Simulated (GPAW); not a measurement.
## Cost against accuracy in the optics of BN

How far do the settings move the optical read-outs of BN? The cell comes from an older database entry, whose edges can differ from later determinations, mostly by under a per cent.

Calculated with GPAW 26.7.0; DFT, PBE, plane-wave PAW (GPAW data sets), scalar-relativistic, RPA, optical limit.

The database entry behind the starting cell differs from later determinations by our own check (about 0.3 % short, minor phase), so it need not match the best structure at ambient conditions.

### Step 1. The starting structure

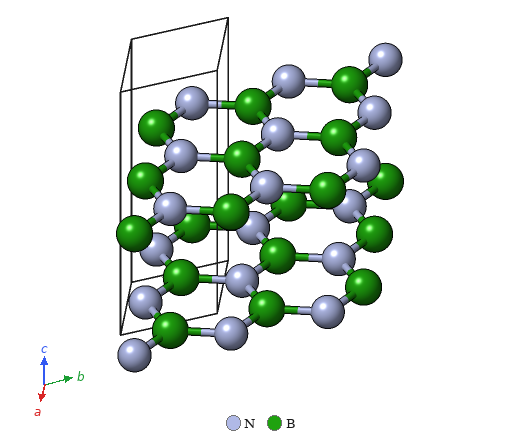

The starting structure, seen from a free direction (nitrogen light blue, boron green). 3×3×1 cells are drawn.

Structure file:

```
N B
1.0
     2.49824    0.00000    0.00000
    -1.24912    2.16354    0.00000
     0.00000    0.00000    6.63570
N B
2 2
Direct
  0.66667 0.33333 0.25000
  0.33333 0.66667 0.75000
  0.66667 0.33333 0.75000
  0.33333 0.66667 0.25000
```

### Step 2. Dielectric function, RPA

Local fields let the induced charge screen the field inside the cell, which as a rule lowers ε, most along directions where the density is uneven.

df.py reads:

```python
from gpaw.response.df import DielectricFunction

df = DielectricFunction('full.gpw', frequencies={'type': 'nonlinear', 'domega0': 0.03, 'omega2': 8},
                        ecut=70,
                        eta=0.12,
                        nbands=30,
                        txt='df.txt')
for direction in ['x', 'z']:
    df.get_dielectric_function(xc='RPA', direction=direction, filename=f'df_{direction}.csv')
```

The run is started by

```
> OMP_NUM_THREADS=1 python df.py
```

Numbers of over 12 decimals in the logs are rounded to 6 here.

What it wrote:

```text
Using integrator: PointIntegrator
NonLinearFrequencyDescriptor(from 0.000 to 53.918 eV, 475 points)
Nonperiodic BCs:  [False False False]
Using integrator: PointIntegrator
NonLinearFrequencyDescriptor(from 0.000 to 53.918 eV, 475 points)
Nonperiodic BCs:  [False False False]

Calculating chi0 body with:
    Ground state adapter containing:
    Number of spins: 1
    Number of kpoints: 1125
    Number of irreducible kpoints: 119
    Number of completely occupied states: 8
    Number of partially occupied states: 8

    Linear response parametrization:
    q_c: [0.0, 0.0, 0.0]
[...]
Calculating chi0 optical extensions with:
    Ground state adapter containing:
    Number of spins: 1
    Number of kpoints: 1125
    Number of irreducible kpoints: 119
    Number of completely occupied states: 8
    Number of partially occupied states: 8

    Linear response parametrization:
    Number of frequency points: 475
    Planewave cutoff: 70.0
    Number of bands: 30
    Number of planewaves: 51
    Broadening (eta): 0.12
Integrating chi0 head and wings.

Symmetries of q_c:
    Direct symmetries (Uq -> q): 12
    Indirect symmetries (TUq -> q): 0
In total 12 allowed symmetries.

119 groups of equivalent kpoints. 89.422222% reduction.

Integral kind: spectral function wings
```

The job ended after 10 s (1 thread of Arm Neoverse V1, shared host; peak memory 0.26 GiB).

Numbers from this step:

| Property | Result |
| --- | --- |
| electronic dielectric constant ε∞, mean over x, y and z (by symmetry where fewer were run) | 3.914 |
| main peak of Im epsilon, first axis | 5.900 eV |
| centre of weight of the strongest loss peak in the window | 8.022 eV |

The Im ε has structure finer than the step of the table below, so its rows give means over 1 eV, whole bins alone (the curve runs from 0 to 14.0 eV). Peaks (eV: height): E ∥ x 5.9: 11.9; E ∥ z 4.9: 1.18, 10.3: 6.29.

Values under the direct gap are tails of Lorentzian lines. Im ε against photon energy; means over each step:

| photon energy (eV) | E ∥ x | E ∥ z |
| --- | --- | --- |
| 1 | 0.0180 | 0.00408 |
| 2 | 0.0441 | 0.00959 |
| 3 | 0.101 | 0.0206 |
| 4 | 0.397 | 0.0840 |
| 5 | 5.08 | 0.944 |
| 6 | 8.30 | 0.765 |
| 7 | 3.41 | 0.464 |
| 8 | 1.52 | 0.346 |
| 9 | 0.984 | 0.677 |
| 10 | 0.721 | 3.78 |
| 11 | 0.718 | 2.86 |
| 12 | 0.863 | 1.92 |
| 13 | 3.25 | 1.32 |

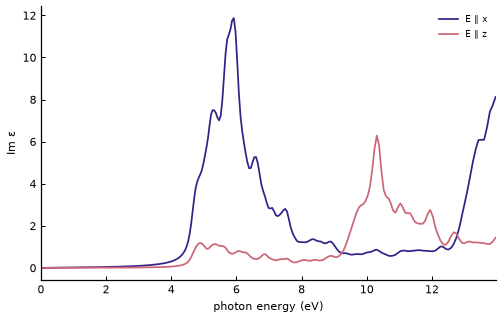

Im ε against photon energy.

### Step 3. Scissors of 0.25 eV

The gap is opened by hand; the transitions move up and the static response falls.

df.py, as its differences from that of step 2:

```diff
@@ -6,2 +6,3 @@
                         nbands=30,
+                        eshift=0.25,
                         txt='df.txt')
```

The run is started by

```
> OMP_NUM_THREADS=1 python df.py
```

What it wrote:

```text
Using integrator: PointIntegrator
NonLinearFrequencyDescriptor(from 0.000 to 53.918 eV, 475 points)
Nonperiodic BCs:  [False False False]
Using integrator: PointIntegrator
NonLinearFrequencyDescriptor(from 0.000 to 53.918 eV, 475 points)
Nonperiodic BCs:  [False False False]

Calculating chi0 body with:
    Ground state adapter containing:
    Number of spins: 1
    Number of kpoints: 1125
    Number of irreducible kpoints: 119
    Number of completely occupied states: 8
    Number of partially occupied states: 8

    Linear response parametrization:
    q_c: [0.0, 0.0, 0.0]
[...]
Calculating chi0 optical extensions with:
    Ground state adapter containing:
    Number of spins: 1
    Number of kpoints: 1125
    Number of irreducible kpoints: 119
    Number of completely occupied states: 8
    Number of partially occupied states: 8

    Linear response parametrization:
    Number of frequency points: 475
    Planewave cutoff: 70.0
    Number of bands: 30
    Number of planewaves: 51
    Broadening (eta): 0.12
Integrating chi0 head and wings.

Symmetries of q_c:
    Direct symmetries (Uq -> q): 12
    Indirect symmetries (TUq -> q): 0
In total 12 allowed symmetries.

119 groups of equivalent kpoints. 89.422222% reduction.

Integral kind: spectral function wings
```

Wall time 10 s (1 thread); peak memory 0.26 GiB.

Numbers from this step:

```
electronic dielectric constant ε∞, mean over x, y and z (by symmetry where fewer were run) : 3.831
main peak of Im epsilon, first axis                                                        : 6.152 eV
centre of weight of the strongest loss peak in the window                                  : 8.292 eV
```

The Im ε, E ∥ x has structure finer than the step of the table below, so its rows give means over 1 eV, whole bins alone (the curve runs from 0 to 14.0 eV). Peaks (eV: height): base run 5.9: 11.9; scissors of 0.25 eV 6.2: 11.8.

The runs together, line E ∥ x. Im ε, E ∥ x against photon energy; means over each step:

```
photon energy (eV)  base run  scissors of 0.25 eV
                 1    0.0180               0.0158
                 2    0.0441               0.0379
                 3     0.101               0.0819
                 4     0.397                0.243
                 5      5.08                 3.45
                 6      8.30                 8.87
                 7      3.41                 4.02
                 8      1.52                 1.85
                 9     0.984                 1.15
                10     0.721                0.694
                11     0.718                0.713
                12     0.863                0.828
                13      3.25                 2.07
```

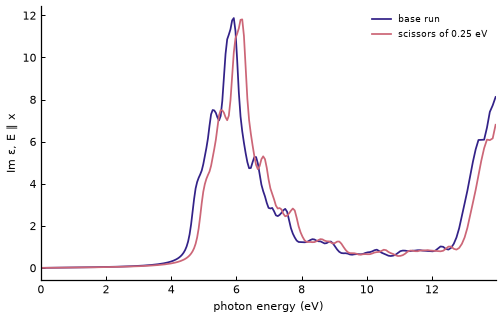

Im ε, E ∥ x against photon energy.

ε∞ goes from 3.91 to 3.83, the main peak goes from 5.90 to 6.15 eV and the centre of weight of the strongest loss peak goes from 8.02 to 8.29 eV, at about the same cost.

### Step 4. Scissors of 0.5 eV

df.py, as its differences from that of step 3:

```diff
@@ -6,3 +6,3 @@
                         nbands=30,
-                        eshift=0.25,
+                        eshift=0.5,
                         txt='df.txt')
```

The run is started by

```
> OMP_NUM_THREADS=1 python df.py
```

What it wrote:

```text
Using integrator: PointIntegrator
NonLinearFrequencyDescriptor(from 0.000 to 53.918 eV, 475 points)
Nonperiodic BCs:  [False False False]
Using integrator: PointIntegrator
NonLinearFrequencyDescriptor(from 0.000 to 53.918 eV, 475 points)
Nonperiodic BCs:  [False False False]

Calculating chi0 body with:
    Ground state adapter containing:
    Number of spins: 1
    Number of kpoints: 1125
    Number of irreducible kpoints: 119
    Number of completely occupied states: 8
    Number of partially occupied states: 8

    Linear response parametrization:
    q_c: [0.0, 0.0, 0.0]
[...]
Calculating chi0 optical extensions with:
    Ground state adapter containing:
    Number of spins: 1
    Number of kpoints: 1125
    Number of irreducible kpoints: 119
    Number of completely occupied states: 8
    Number of partially occupied states: 8

    Linear response parametrization:
    Number of frequency points: 475
    Planewave cutoff: 70.0
    Number of bands: 30
    Number of planewaves: 51
    Broadening (eta): 0.12
Integrating chi0 head and wings.

Symmetries of q_c:
    Direct symmetries (Uq -> q): 12
    Indirect symmetries (TUq -> q): 0
In total 12 allowed symmetries.

119 groups of equivalent kpoints. 89.422222% reduction.

Integral kind: spectral function wings
```

Elapsed: 10 s, on 1 thread; peak memory 0.26 GiB.

This step gave:

- electronic dielectric constant ε∞, mean over x, y and z (by symmetry where fewer were run): 3.753
- main peak of Im epsilon, first axis: 6.399 eV
- centre of weight of the strongest loss peak in the window: 8.563 eV

The Im ε, E ∥ x has structure finer than the step of the table below, so its rows give means over 1 eV, whole bins alone (the curve runs from 0 to 14.0 eV). Peaks (eV: height): base run 5.9: 11.9; scissors of 0.5 eV 6.4: 11.9.

The runs together, line E ∥ x. The Im ε, E ∥ x by photon energy; means over each step:

```csv
photon energy (eV),base run,scissors of 0.5 eV
1,0.0180,0.0140
2,0.0441,0.0330
3,0.101,0.0682
4,0.397,0.173
5,5.08,1.99
6,8.30,8.54
7,3.41,5.24
8,1.52,2.21
9,0.984,1.25
10,0.721,0.711
11,0.718,0.706
12,0.863,0.813
13,3.25,1.28
```

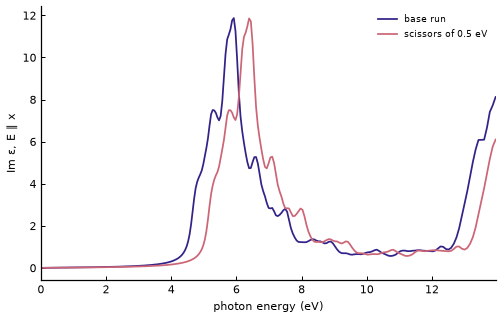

Im ε, E ∥ x against photon energy.

ε∞ goes from 3.91 to 3.75, the main peak goes from 5.90 to 6.40 eV and the centre of weight of the strongest loss peak goes from 8.02 to 8.56 eV, at about the same cost.

### Step 5. Scissors of 0.75 eV

A scissors shift moves all empty bands up rigidly, as a cheap stand-in for the quasiparticle correction.

df.py, as its differences from that of step 4:

```diff
@@ -6,3 +6,3 @@
                         nbands=30,
-                        eshift=0.5,
+                        eshift=0.75,
                         txt='df.txt')
```

The run is started by

```
> OMP_NUM_THREADS=1 python df.py
```

What it wrote:

```text
Using integrator: PointIntegrator
NonLinearFrequencyDescriptor(from 0.000 to 53.918 eV, 475 points)
Nonperiodic BCs:  [False False False]
Using integrator: PointIntegrator
NonLinearFrequencyDescriptor(from 0.000 to 53.918 eV, 475 points)
Nonperiodic BCs:  [False False False]

Calculating chi0 body with:
    Ground state adapter containing:
    Number of spins: 1
    Number of kpoints: 1125
    Number of irreducible kpoints: 119
    Number of completely occupied states: 8
    Number of partially occupied states: 8

    Linear response parametrization:
    q_c: [0.0, 0.0, 0.0]
[...]
Calculating chi0 optical extensions with:
    Ground state adapter containing:
    Number of spins: 1
    Number of kpoints: 1125
    Number of irreducible kpoints: 119
    Number of completely occupied states: 8
    Number of partially occupied states: 8

    Linear response parametrization:
    Number of frequency points: 475
    Planewave cutoff: 70.0
    Number of bands: 30
    Number of planewaves: 51
    Broadening (eta): 0.12
Integrating chi0 head and wings.

Symmetries of q_c:
    Direct symmetries (Uq -> q): 12
    Indirect symmetries (TUq -> q): 0
In total 12 allowed symmetries.

119 groups of equivalent kpoints. 89.422222% reduction.

Integral kind: spectral function wings
```

Run time: 10 s. Hardware: 1 thread; peak memory 0.26 GiB.

Read-outs, printed or worked out from the files:

```
electronic dielectric constant ε∞, mean over x, y and z (by symmetry where fewer were run) : 3.681
main peak of Im epsilon, first axis                                                        : 6.648 eV
centre of weight of the strongest loss peak in the window                                  : 8.834 eV
```

The Im ε, E ∥ x has structure finer than the step of the table below, so its rows give means over 1 eV, whole bins alone (the curve runs from 0 to 14.0 eV). Peaks (eV: height): base run 5.9: 11.9; scissors of 0.75 eV 6.7: 11.9.

The runs together, line E ∥ x. Im ε, E ∥ x against photon energy; means over each step:

```
photon energy (eV)  base run  scissors of 0.75 eV
                 1    0.0180               0.0125
                 2    0.0441               0.0289
                 3     0.101               0.0577
                 4     0.397                0.132
                 5      5.08                0.949
                 6      8.30                 6.80
                 7      3.41                 7.25
                 8      1.52                 2.74
                 9     0.984                 1.28
                10     0.721                0.842
                11     0.718                0.715
                12     0.863                0.773
                13      3.25                0.930
```

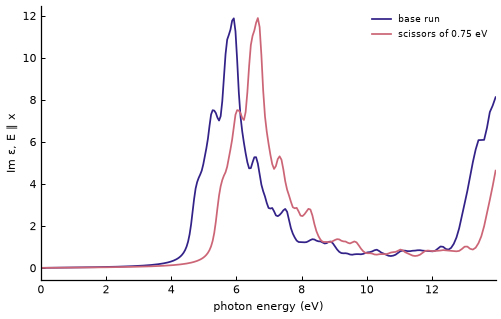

Im ε, E ∥ x, plotted against photon energy.

ε∞ goes from 3.91 to 3.68, the main peak goes from 5.90 to 6.65 eV and the centre of weight of the strongest loss peak goes from 8.02 to 8.83 eV, at about the same cost.

### Step 6. Scissors of 1 eV

df.py, as its differences from that of step 5:

```diff
@@ -6,3 +6,3 @@
                         nbands=30,
-                        eshift=0.75,
+                        eshift=1,
                         txt='df.txt')
```

The run is started by

```
> OMP_NUM_THREADS=1 python df.py
```

What it wrote:

```text
Using integrator: PointIntegrator
NonLinearFrequencyDescriptor(from 0.000 to 53.918 eV, 475 points)
Nonperiodic BCs:  [False False False]
Using integrator: PointIntegrator
NonLinearFrequencyDescriptor(from 0.000 to 53.918 eV, 475 points)
Nonperiodic BCs:  [False False False]

Calculating chi0 body with:
    Ground state adapter containing:
    Number of spins: 1
    Number of kpoints: 1125
    Number of irreducible kpoints: 119
    Number of completely occupied states: 8
    Number of partially occupied states: 8

    Linear response parametrization:
    q_c: [0.0, 0.0, 0.0]
[...]
Calculating chi0 optical extensions with:
    Ground state adapter containing:
    Number of spins: 1
    Number of kpoints: 1125
    Number of irreducible kpoints: 119
    Number of completely occupied states: 8
    Number of partially occupied states: 8

    Linear response parametrization:
    Number of frequency points: 475
    Planewave cutoff: 70.0
    Number of bands: 30
    Number of planewaves: 51
    Broadening (eta): 0.12
Integrating chi0 head and wings.

Symmetries of q_c:
    Direct symmetries (Uq -> q): 12
    Indirect symmetries (TUq -> q): 0
In total 12 allowed symmetries.

119 groups of equivalent kpoints. 89.422222% reduction.

Integral kind: spectral function wings
```

Elapsed: 10 s, on 1 thread; peak memory 0.26 GiB.

Read-outs, printed or worked out from the files:

| Item | Value |
| --- | --- |
| electronic dielectric constant ε∞, mean over x, y and z (by symmetry where fewer were run) | 3.614 |
| main peak of Im epsilon, first axis | 6.901 eV |
| centre of weight of the strongest loss peak in the window | 9.105 eV |

The Im ε, E ∥ x has structure finer than the step of the table below, so its rows give means over 1 eV, whole bins alone (the curve runs from 0 to 14.0 eV). Peaks (eV: height): base run 5.9: 11.9; scissors of 1 eV 6.9: 11.8.

The runs together, line E ∥ x. The Im ε, E ∥ x by photon energy; means over each step:

```
photon energy (eV)  base run  scissors of 1 eV
                 1    0.0180            0.0112
                 2    0.0441            0.0256
                 3     0.101            0.0495
                 4     0.397             0.105
                 5      5.08             0.402
                 6      8.30              5.09
                 7      3.41              8.33
                 8      1.52              3.42
                 9     0.984              1.53
                10     0.721             0.988
                11     0.718             0.723
                12     0.863             0.720
                13      3.25             0.865
```

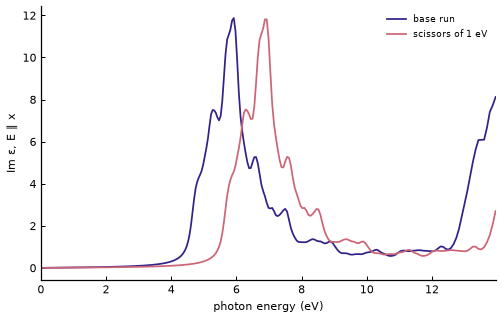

Im ε, E ∥ x against photon energy.

ε∞ goes from 3.91 to 3.61, the main peak goes from 5.90 to 6.90 eV and the centre of weight of the strongest loss peak goes from 8.02 to 9.11 eV, at about the same cost.

### Step 7. Scissors of 1.5 eV

df.py, as its differences from that of step 6:

```diff
@@ -6,3 +6,3 @@
                         nbands=30,
-                        eshift=1,
+                        eshift=1.5,
                         txt='df.txt')
```

The run is started by

```
> OMP_NUM_THREADS=1 python df.py
```

What it wrote:

```text
Using integrator: PointIntegrator
NonLinearFrequencyDescriptor(from 0.000 to 53.918 eV, 475 points)
Nonperiodic BCs:  [False False False]
Using integrator: PointIntegrator
NonLinearFrequencyDescriptor(from 0.000 to 53.918 eV, 475 points)
Nonperiodic BCs:  [False False False]

Calculating chi0 body with:
    Ground state adapter containing:
    Number of spins: 1
    Number of kpoints: 1125
    Number of irreducible kpoints: 119
    Number of completely occupied states: 8
    Number of partially occupied states: 8

    Linear response parametrization:
    q_c: [0.0, 0.0, 0.0]
[...]
Calculating chi0 optical extensions with:
    Ground state adapter containing:
    Number of spins: 1
    Number of kpoints: 1125
    Number of irreducible kpoints: 119
    Number of completely occupied states: 8
    Number of partially occupied states: 8

    Linear response parametrization:
    Number of frequency points: 475
    Planewave cutoff: 70.0
    Number of bands: 30
    Number of planewaves: 51
    Broadening (eta): 0.12
Integrating chi0 head and wings.

Symmetries of q_c:
    Direct symmetries (Uq -> q): 12
    Indirect symmetries (TUq -> q): 0
In total 12 allowed symmetries.

119 groups of equivalent kpoints. 89.422222% reduction.

Integral kind: spectral function wings
```

Wall time 10 s (1 thread); peak memory 0.26 GiB.

Read-outs, printed or worked out from the files:

| Quantity | Value |
| --- | --- |
| electronic dielectric constant ε∞, mean over x, y and z (by symmetry where fewer were run) | 3.490 |
| main peak of Im epsilon, first axis | 7.399 eV |
| centre of weight of the strongest loss peak in the window | 9.635 eV |

The Im ε, E ∥ x has structure finer than the step of the table below, so its rows give means over 1 eV, whole bins alone (the curve runs from 0 to 14.0 eV). Peaks (eV: height): base run 5.9: 11.9; scissors of 1.5 eV 7.4: 11.8.

The runs together, line E ∥ x. Table of Im ε, E ∥ x by photon energy; means over each step:

| photon energy (eV) | base run | scissors of 1.5 eV |
| --- | --- | --- |
| 1 | 0.0180 | 0.00909 |
| 2 | 0.0441 | 0.0203 |
| 3 | 0.101 | 0.0376 |
| 4 | 0.397 | 0.0718 |
| 5 | 5.08 | 0.176 |
| 6 | 8.30 | 1.99 |
| 7 | 3.41 | 8.56 |
| 8 | 1.52 | 5.26 |
| 9 | 0.984 | 2.22 |
| 10 | 0.721 | 1.25 |
| 11 | 0.718 | 0.714 |
| 12 | 0.863 | 0.708 |
| 13 | 3.25 | 0.815 |

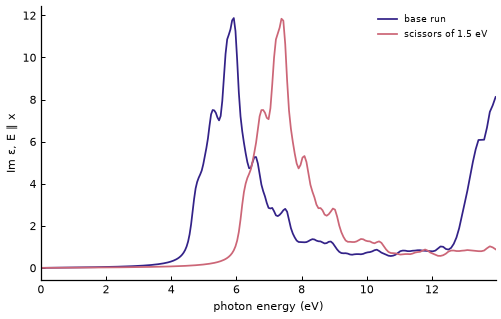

Im ε, E ∥ x, plotted against photon energy.

ε∞ goes from 3.91 to 3.49, the main peak goes from 5.90 to 7.40 eV and the centre of weight of the strongest loss peak goes from 8.02 to 9.64 eV, at about the same cost.

### Step 8. Runs side by side

Times are for 1 thread of Arm Neoverse V1, shared host. The series side by side:

```csv
no.,run,"electronic dielectric constant ε∞, mean over x, y and z (by symmetry where fewer were run)","main peak of Im epsilon, first axis (eV)",centre of weight of the strongest loss peak in the window (eV),time,memory (GiB)
1,"dielectric function, RPA",3.914,5.900,8.022,10 s,0.26
2,scissors of 0.25 eV,3.831,6.152,8.292,10 s,0.26
3,scissors of 0.5 eV,3.753,6.399,8.563,10 s,0.26
4,scissors of 0.75 eV,3.681,6.648,8.834,10 s,0.26
5,scissors of 1 eV,3.614,6.901,9.105,10 s,0.26
6,scissors of 1.5 eV,3.490,7.399,9.635,10 s,0.26
```

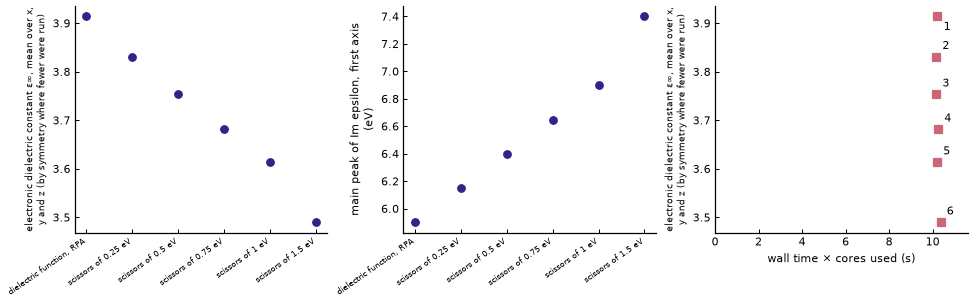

The series as plots; the last panel sets the first result against cost, with the runs numbered as in the table.

### Step 9. What came out

| Item | Value |
| --- | --- |
| electronic dielectric constant ε∞, mean over x, y and z (by symmetry where fewer were run) (RPA) | 3.91 |
| main peak of Im epsilon, first axis | 5.90 eV |
| centre of weight of the strongest loss peak in the window, first axis | 8.02 eV |

**Reading.** ε∞ moves most in “scissors of 1.5 eV” (-11 %), “scissors of 1 eV” (-8 %) and “scissors of 0.75 eV” (-6 %). Local fields change the static value along x from 4.83 to 4.60 (-5 %). Across the runs of step 8 the electronic dielectric constant ε∞, mean over x, y and z (by symmetry where fewer were run) runs from 3.49 (scissors of 1.5 eV) to 3.91 (dielectric function, RPA). Excitons and phonon-assisted transitions are missing; PBE gaps are as a rule too small, which pulls the onset down and ε∞ up. The sum runs over mesh points, so small or evenly spaced maxima can still be ripples of the mesh.

[Machine, clock and banner lines and Python warnings are left out of the logs.]

[Logs are printed without paths, hosts, clocks, repeated set-up lines and the standing remarks that a program may print on its own settings, such as how far it seeks lower states.]

[Hosts, paths, dates, database ids (printed as entryN), source tags and the programs' standing remarks are cut or masked in the printed files.]
